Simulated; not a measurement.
**Run report: SiB, geometry relaxation (part 1 of 2)**

System: SiB (P6₃mc, 4 atoms in the cell).
Method: DFT PBE, scalar-relativistic, plane waves, PAW, no spin polarisation.

The structure was made by swapping elements on the sites of another compound; it need not be a known phase. It belongs to a series of runs on one base structure; here: C -> B on all its sites, cell and atoms relaxed. Figures and captions count atoms from 1; the log counts them from 0 in places.

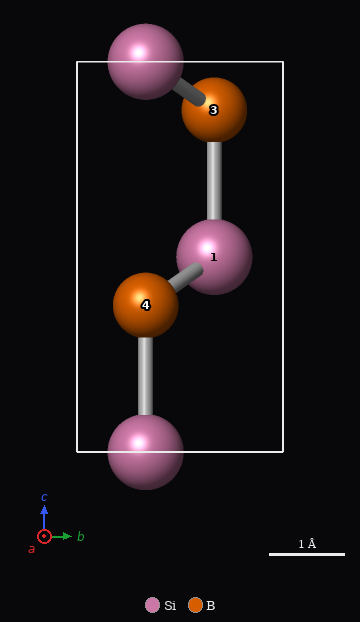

*The starting structure (ball-and-stick view of the cell of the calculation, along the a axis; atoms are numbered from 1 in the order of the input).*

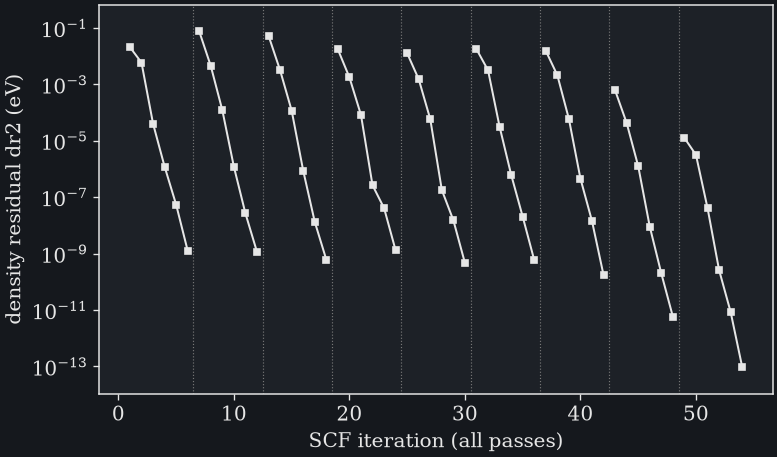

*Convergence of the self-consistent field: density residual dr2 against the SCF iteration. The dotted lines part the SCF passes of the relaxation: geometry steps, rejected trials and re-solves on a re-selected basis.*

The 9 passes take 6 iterations each, 54 in all.

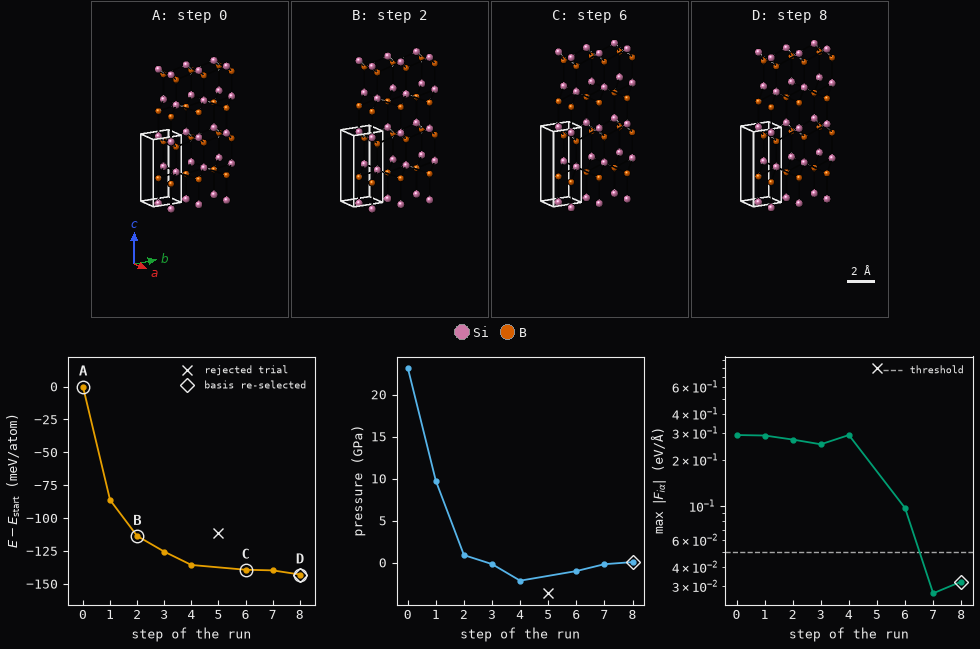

*Frames of the relaxation (ball-and-stick view of the cell of the calculation, repeated 2 × 3 × 2, seen slightly off an axis) above the curves, on which the letters mark them (the first geometry is step 0 here and step 1 in the log).*

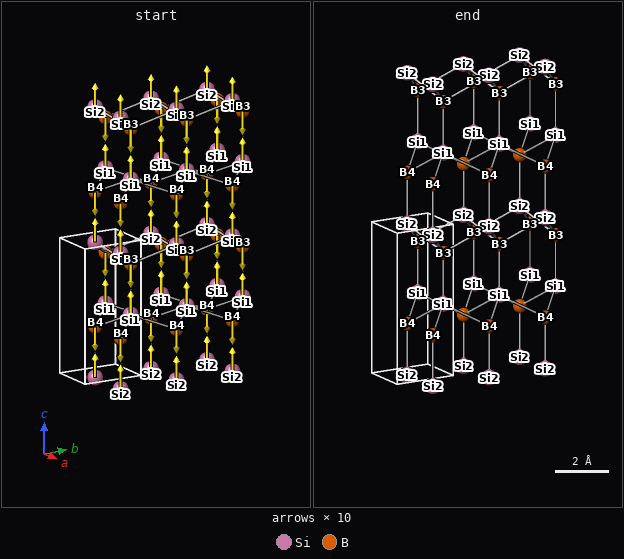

*Before (left) and after (right) the relaxation, at one scale (ball-and-stick view of the cell of the calculation, repeated 2 × 3 × 2, seen slightly off an axis). The yellow arrows give the displacements (without the part carried along by the change of the cell), magnified 10 times.*

The largest moves relative to the cell, 0.10 Å, are those of Si1, Si2, B3 and B4. Largest moves by element: Si 0.10 Å, B 0.10 Å. The volume changes by +12.8 %, with a = b 3.175 → 3.191 Å (+0.5 %), c 5.211 → 5.822 Å (+11.7 %). Among the contacts that change: Si1–B4 1.944 → 2.061 Å, Si1–B3 1.958 → 1.987 Å. Among the angles that change: B4–Si1–B4 109.5° → 101.5°, Si2–B3–Si2 109.5° → 101.5°, B3–Si1–B4 109.4° → 116.6°. The space group stays P6_3mc (No. 186). Over 7 geometry steps the energy falls by 140 meV per atom. The largest force component goes from 0.29 to 0.032 eV/Å. Pressure: 23.18 GPa at the start and 0.06 GPa at the end. The line search rejected the trial step at point 5 (counted from 0) and went back. A last SCF at the same geometry on a re-selected plane-wave basis shifts the energy by −3.1 meV per atom. (Atoms are counted from 1 in the order of the input.)

The input and output of the run follow.

## The input
```yaml
crystal:
  lattice:
    - [3.1751537432, 0.0, 0.0]
    - [-1.5875768716, 2.7497638026, 0.0]
    - [0.0, 0.0, 5.2108631886]
  atoms:
    - { symbol: Si, position: [0.3333333333, 0.6666666667, 0.4995817072] }
    - { symbol: Si, position: [0.6666666667, 0.3333333333, 0.9995817072] }
    - { symbol: B, position: [0.3333333333, 0.6666666667, 0.8754182928] }
    - { symbol: B, position: [0.6666666667, 0.3333333333, 0.3754182928] }
basis:
  ecutwfc: 420
kpoints:
  mp_grid: { grid: [6, 6, 4] }
hamiltonian:
  xc: pbe
scf:
  occupations: { method: gaussian, width: 0.1 }
output:
  forces: true
  stress: true
  eigenvalues: true
relax:
  adjacent_minimum: "off"
  f_tol: 0.05
  max_steps: 60
  cell: { stress_tol: 0.5 }
```

Run as:
```bash
dft run input.yaml --threads 1 --pin off --max-ram 2560MiB --backend cpu --events-out ev --progress --plain --runs-dir out
```

## The program's output
```
Engine: dft, x86_64-unknown-linux-gnu
Pseudopotentials: kind: paw
Pseudopotential: Si, paw, valence charge 4, recommended cutoff 420 eV (normal), Si.paw
Pseudopotential: B, paw, valence charge 3, recommended cutoff 420 eV (normal), B.paw
Functional definition: PBE
  parameter kappa = 0.804
  parameter beta = 0.06672455060314922
  exchange = pbe_x(kappa = kappa, mu = beta*pi^2/3)
  correlation = pbe_c(beta = beta)
Crystal: 4 atoms, lattice volume = 45.496 Å³
Basis set: ecut = 420 eV, 893 PW (Γ), exchange–correlation on 48×48×72 points (8 copies of the dense FFT grid, shifted against one another)
Bands: 11, of which v1, the nominal top of the filled ones, is band 7 counted from 1 (6 counted from 0)
Symmetry: 12 space group operations
Space group: P63mc (ITA 186), of the structure as read, at distance tolerance 3.6e-5 Å
k-points: 21 of 144 (time reversal used)
Non-local potential: Si, projectors of the file, l = 0: 2, l = 1: 2, l = 2: 2
Non-local potential: B, projectors of the file, l = 0: 2, l = 1: 2, l = 2: 1
PAW form: soft (Blöchl's): semilocal exchange-correlation on the pseudo side does not see the compensation charge
PAW one-centre angular grid: Si, 110 points (default); XC on 64 Gauss nodes
PAW one-centre angular grid: B, 110 points (default); XC on 64 Gauss nodes
Initial density: superposition of atomic densities (neutral atoms: chi_scale 0, normalization atom), corrected by the library's trained network
Initial wavefunctions: pseudopotential atomic-orbital guess
Functional: x = pbe(κ = 0.804, μ = 0.2195149727645171), c = pbe(β = 0.06672455060314922)
SCF iter   1: F=—  HF=-1581.390969 eV  |F-HF|=—  |Δ(HF+E_count)|=         —  Δρ=6.27e-3  dr2=2.08e-2  ethr=1.77e-3  ⟨swp⟩=5.2  Hψ=1605  notcnv=0
preconditioner: auto → none  [metal: Δε(μ)=0.084 eV  Ē_g=9.504 eV  σ=0.100 eV  W_gap=0.45  n_scr=2 (ndim 8)  ℏωp=20.6 eV  f_vac=0.000  D(μ)=1.76/eV (n_scr^D=22)  sad-step TF]
SCF iter   2: F=—  HF=-1581.386661 eV  |F-HF|=—  |Δ(HF+E_count)|=   4.31e-3  Δρ=3.33e-3  dr2=5.90e-3  ethr=1.49e-4  ⟨swp⟩=1.0  Hψ=399  notcnv=0
SCF iter   3: F=—  HF=-1581.384949 eV  |F-HF|=—  |Δ(HF+E_count)|=   1.71e-3  Δρ=2.81e-4  dr2=4.04e-5  ethr=4.21e-5  ⟨swp⟩=2.6  Hψ=363  notcnv=0
SCF iter   4: F=—  HF=-1581.385017 eV  |F-HF|=—  |Δ(HF+E_count)|=   6.83e-5  Δρ=5.17e-5  dr2=1.21e-6  ethr=2.88e-7  ⟨swp⟩=2.0  Hψ=357  notcnv=0
iter 5 did not close the SCF: its close was put off for the readings that it lacked (scf_convergence_deferred on its scf_iter line)
SCF iter   5: F=-1581.385017 eV  HF=-1581.385017 eV  |F-HF|=1.87e-8  |Δ(HF+E_count)|=   2.71e-7  Δρ=1.21e-5  dr2=5.40e-8  ethr=8.68e-9  ⟨swp⟩=2.3  Hψ=340  notcnv=0
SCF iter   6: F=-1581.385017 eV  HF=-1581.385017 eV  |F-HF|=1.43e-10  |Δ(HF+E_count)|=   3.69e-9  Δρ=2.00e-6  dr2=1.26e-9  ethr=3.86e-10  ⟨swp⟩=3.6  Hψ=990  notcnv=0
SCF 1 converged in 6 iterations: F = -1581.385017 eV  dr2 = 1.26e-9
  greatest PAW one-centre occupation: 0.665 electrons in one spin orbital (limit 2), on the Si atom at site 1 (counted from 0), in its partial waves of l = 0
relax step   1: F+E_penalty+E_count = -1581.38501721 eV  Δ(F+E_penalty+E_count) = +0.000e0 eV  max|allowed force component| = 2.913e-1 eV/Å  Δτ_max = 0.0000 Å  P = +23.182 GPa  Ω = 45.496 Å³  (6 SCF iters, dr2 threshold 1.00e-7 eV, accepted)
Crystal: 4 atoms, lattice volume = 48.884 Å³
Basis set: ecut = 420 eV, 965 PW (Γ), exchange–correlation on 48×48×72 points (8 copies of the dense FFT grid, shifted against one another)
Initial density: handed on by an earlier stage of this run
Initial wavefunctions: those handed on with the density
iter 1 solved again at ethr=5.28e-4 eV; its pass at ethr=3.10e-3 eV (dr2=7.40e-2 eV) is discarded
SCF iter   1: F=—  HF=-1581.755629 eV  |F-HF|=—  |Δ(HF+E_count)|=         —  Δρ=1.05e-2  dr2=7.52e-2  ethr=5.28e-4  ⟨swp⟩=1.0  Hψ=1805  notcnv=0
preconditioner: auto → none  [metal: Δε(μ)=0.174 eV  Ē_g=9.161 eV  σ=0.100 eV  W_gap=0.50  n_scr=2 (ndim 8)  ℏωp=19.9 eV  f_vac=0.000  D(μ)=1.64/eV (n_scr^D=10)]
SCF iter   2: F=—  HF=-1581.730909 eV  |F-HF|=—  |Δ(HF+E_count)|=   2.47e-2  Δρ=2.63e-3  dr2=4.45e-3  ethr=5.28e-4  ⟨swp⟩=3.0  Hψ=432  notcnv=0
SCF iter   3: F=—  HF=-1581.729694 eV  |F-HF|=—  |Δ(HF+E_count)|=   1.21e-3  Δρ=5.39e-4  dr2=1.20e-4  ethr=3.18e-5  ⟨swp⟩=2.8  Hψ=381  notcnv=0
SCF iter   4: F=—  HF=-1581.729791 eV  |F-HF|=—  |Δ(HF+E_count)|=   9.67e-5  Δρ=6.44e-5  dr2=1.19e-6  ethr=8.57e-7  ⟨swp⟩=2.2  Hψ=375  notcnv=0
iter 5 did not close the SCF: its close was put off for the readings that it lacked (scf_convergence_deferred on its scf_iter line)
SCF iter   5: F=-1581.729792 eV  HF=-1581.729792 eV  |F-HF|=1.63e-9  |Δ(HF+E_count)|=   1.31e-6  Δρ=7.98e-6  dr2=2.64e-8  ethr=8.52e-9  ⟨swp⟩=2.1  Hψ=361  notcnv=0
SCF iter   6: F=-1581.729792 eV  HF=-1581.729792 eV  |F-HF|=8.06e-10  |Δ(HF+E_count)|=   8.91e-9  Δρ=1.95e-6  dr2=1.14e-9  ethr=1.89e-10  ⟨swp⟩=1.9  Hψ=815  notcnv=0
SCF 2 converged in 6 iterations: F = -1581.729792 eV  dr2 = 1.14e-9
  greatest PAW one-centre occupation: 0.656 electrons in one spin orbital (limit 2), on the Si atom at site 1 (counted from 0), in its partial waves of l = 0
relax step   2: F+E_penalty+E_count = -1581.72979238 eV  Δ(F+E_penalty+E_count) = -3.448e-1 eV  max|allowed force component| = 2.892e-1 eV/Å  Δτ_max = 0.0063 Å  P = +9.722 GPa  Ω = 48.884 Å³  energy of the carried Pulay correction = -2.474e-3 eV  (6 SCF iters, dr2 threshold 4.00e-7 eV, accepted)
Crystal: 4 atoms, lattice volume = 51.789 Å³
Basis set: ecut = 420 eV, 1051 PW (Γ), exchange–correlation on 48×48×72 points (8 copies of the dense FFT grid, shifted against one another)
iter 1 solved again at ethr=3.73e-4 eV; its pass at ethr=3.10e-3 eV (dr2=5.22e-2 eV) is discarded
SCF iter   1: F=—  HF=-1581.856598 eV  |F-HF|=—  |Δ(HF+E_count)|=         —  Δρ=8.75e-3  dr2=5.29e-2  ethr=3.73e-4  ⟨swp⟩=1.0  Hψ=1835  notcnv=0
preconditioner: auto → none  [metal: Δε(μ)=0.100 eV  Ē_g=8.850 eV  σ=0.100 eV  W_gap=0.48  n_scr=2 (ndim 8)  ℏωp=19.3 eV  f_vac=0.000  D(μ)=1.83/eV (n_scr^D=22)]
SCF iter   2: F=—  HF=-1581.839911 eV  |F-HF|=—  |Δ(HF+E_count)|=   1.67e-2  Δρ=2.37e-3  dr2=3.14e-3  ethr=3.73e-4  ⟨swp⟩=3.0  Hψ=410  notcnv=0
SCF iter   3: F=—  HF=-1581.839239 eV  |F-HF|=—  |Δ(HF+E_count)|=   6.72e-4  Δρ=5.72e-4  dr2=1.17e-4  ethr=2.24e-5  ⟨swp⟩=2.4  Hψ=375  notcnv=0
SCF iter   4: F=—  HF=-1581.839340 eV  |F-HF|=—  |Δ(HF+E_count)|=   1.01e-4  Δρ=5.53e-5  dr2=8.67e-7  ethr=8.39e-7  ⟨swp⟩=2.0  Hψ=370  notcnv=0
iter 5 did not close the SCF: its close was put off for the readings that it lacked (scf_convergence_deferred on its scf_iter line)
SCF iter   5: F=-1581.839341 eV  HF=-1581.839341 eV  |F-HF|=9.86e-9  |Δ(HF+E_count)|=   8.17e-7  Δρ=6.04e-6  dr2=1.33e-8  ethr=6.19e-9  ⟨swp⟩=2.3  Hψ=380  notcnv=0
SCF iter   6: F=-1581.839341 eV  HF=-1581.839341 eV  |F-HF|=6.97e-10  |Δ(HF+E_count)|=   1.25e-8  Δρ=1.37e-6  dr2=6.07e-10  ethr=9.48e-11  ⟨swp⟩=1.3  Hψ=754  notcnv=0
SCF 3 converged in 6 iterations: F = -1581.839341 eV  dr2 = 6.07e-10
  greatest PAW one-centre occupation: 0.649 electrons in one spin orbital (limit 2), on the Si atom at site 1 (counted from 0), in its partial waves of l = 0
relax step   3: F+E_penalty+E_count = -1581.83934103 eV  Δ(F+E_penalty+E_count) = -1.095e-1 eV  max|allowed force component| = 2.721e-1 eV/Å  Δτ_max = 0.0174 Å  P = +0.894 GPa  Ω = 51.789 Å³  energy of the carried Pulay correction = -4.458e-3 eV  (6 SCF iters, dr2 threshold 4.00e-7 eV, accepted)
Crystal: 4 atoms, lattice volume = 51.953 Å³
Basis set: ecut = 420 eV, 1039 PW (Γ), exchange–correlation on 48×48×72 points (8 copies of the dense FFT grid, shifted against one another)
iter 1 solved again at ethr=1.24e-4 eV; its pass at ethr=3.10e-3 eV (dr2=1.73e-2 eV) is discarded
SCF iter   1: F=—  HF=-1581.890765 eV  |F-HF|=—  |Δ(HF+E_count)|=         —  Δρ=6.65e-3  dr2=1.73e-2  ethr=1.24e-4  ⟨swp⟩=1.0  Hψ=1853  notcnv=0
preconditioner: auto → none  [metal: Δε(μ)=0.057 eV  Ē_g=8.864 eV  σ=0.100 eV  W_gap=0.30  n_scr=2 (ndim 8)  ℏωp=19.3 eV  f_vac=0.000  D(μ)=2.42/eV (n_scr^D=22)]
SCF iter   2: F=—  HF=-1581.886839 eV  |F-HF|=—  |Δ(HF+E_count)|=   3.93e-3  Δρ=2.53e-3  dr2=1.77e-3  ethr=1.23e-4  ⟨swp⟩=2.0  Hψ=338  notcnv=0
SCF iter   3: F=—  HF=-1581.886830 eV  |F-HF|=—  |Δ(HF+E_count)|=   9.44e-6  Δρ=5.73e-4  dr2=8.22e-5  ethr=1.26e-5  ⟨swp⟩=1.0  Hψ=231  notcnv=0
SCF iter   4: F=—  HF=-1581.886922 eV  |F-HF|=—  |Δ(HF+E_count)|=   9.21e-5  Δρ=2.50e-5  dr2=2.65e-7  ethr=5.87e-7  ⟨swp⟩=1.1  Hψ=236  notcnv=0
iter 5 did not close the SCF: its close was put off for the readings that it lacked (scf_convergence_deferred on its scf_iter line)
SCF iter   5: F=-1581.886922 eV  HF=-1581.886922 eV  |F-HF|=5.59e-9  |Δ(HF+E_count)|=   9.76e-8  Δρ=1.10e-5  dr2=4.09e-8  ethr=1.89e-9  ⟨swp⟩=2.0  Hψ=371  notcnv=0
SCF iter   6: F=-1581.886922 eV  HF=-1581.886922 eV  |F-HF|=4.34e-10  |Δ(HF+E_count)|=   3.57e-9  Δρ=1.62e-6  dr2=1.30e-9  ethr=2.92e-10  ⟨swp⟩=1.9  Hψ=769  notcnv=0
SCF 4 converged in 6 iterations: F = -1581.886922 eV  dr2 = 1.30e-9
  greatest PAW one-centre occupation: 0.648 electrons in one spin orbital (limit 2), on the Si atom at site 1 (counted from 0), in its partial waves of l = 0
relax step   4: F+E_penalty+E_count = -1581.88692217 eV  Δ(F+E_penalty+E_count) = -4.758e-2 eV  max|allowed force component| = 2.534e-1 eV/Å  Δτ_max = 0.0280 Å  P = -0.176 GPa  Ω = 51.953 Å³  energy of the carried Pulay correction = -4.567e-3 eV  (6 SCF iters, dr2 threshold 4.00e-7 eV, accepted)
Crystal: 4 atoms, lattice volume = 52.314 Å³
Basis set: ecut = 420 eV, 1027 PW (Γ), exchange–correlation on 48×48×72 points (8 copies of the dense FFT grid, shifted against one another)
iter 1 solved again at ethr=9.06e-5 eV; its pass at ethr=3.10e-3 eV (dr2=1.27e-2 eV) is discarded
SCF iter   1: F=—  HF=-1581.929753 eV  |F-HF|=—  |Δ(HF+E_count)|=         —  Δρ=5.64e-3  dr2=1.26e-2  ethr=9.06e-5  ⟨swp⟩=1.0  Hψ=1841  notcnv=0
preconditioner: auto → none  [insulator: Δε(μ)=0.120 eV  Ē_g=8.788 eV  σ=0.100 eV  W_gap=0.60  n_scr=4 (ndim 8)  ℏωp=19.2 eV  f_vac=0.000  D(μ)=1.28/eV (n_scr^D=2)  ε∞_Penn≈5.8]
SCF iter   2: F=—  HF=-1581.927289 eV  |F-HF|=—  |Δ(HF+E_count)|=   2.46e-3  Δρ=2.31e-3  dr2=1.52e-3  ethr=9.02e-5  ⟨swp⟩=2.0  Hψ=350  notcnv=0
SCF iter   3: F=—  HF=-1581.927324 eV  |F-HF|=—  |Δ(HF+E_count)|=   3.50e-5  Δρ=4.81e-4  dr2=5.79e-5  ethr=1.08e-5  ⟨swp⟩=1.0  Hψ=231  notcnv=0
SCF iter   4: F=—  HF=-1581.927421 eV  |F-HF|=—  |Δ(HF+E_count)|=   9.71e-5  Δρ=2.37e-5  dr2=1.79e-7  ethr=4.14e-7  ⟨swp⟩=1.6  Hψ=299  notcnv=0
iter 5 did not close the SCF: its close was put off for the readings that it lacked (scf_convergence_deferred on its scf_iter line)
SCF iter   5: F=-1581.927421 eV  HF=-1581.927421 eV  |F-HF|=2.87e-10  |Δ(HF+E_count)|=   1.02e-7  Δρ=6.60e-6  dr2=1.51e-8  ethr=1.28e-9  ⟨swp⟩=2.2  Hψ=365  notcnv=0
SCF iter   6: F=-1581.927421 eV  HF=-1581.927421 eV  |F-HF|=4.99e-10  |Δ(HF+E_count)|=   3.75e-9  Δρ=1.44e-6  dr2=4.64e-10  ethr=1.08e-10  ⟨swp⟩=1.5  Hψ=684  notcnv=0
SCF 5 converged in 6 iterations: F = -1581.927421 eV  dr2 = 4.64e-10
  greatest PAW one-centre occupation: 0.645 electrons in one spin orbital (limit 2), on the Si atom at site 1 (counted from 0), in its partial waves of l = 0
```

The PBE cell relaxation behind this (4 atoms in its input) took 25 s of wall time on one thread of Intel Xeon at 2.5 GHz (Skylake/Cascade Lake), with a peak memory of 0.34 GiB. The host was shared, and the program was a development build.
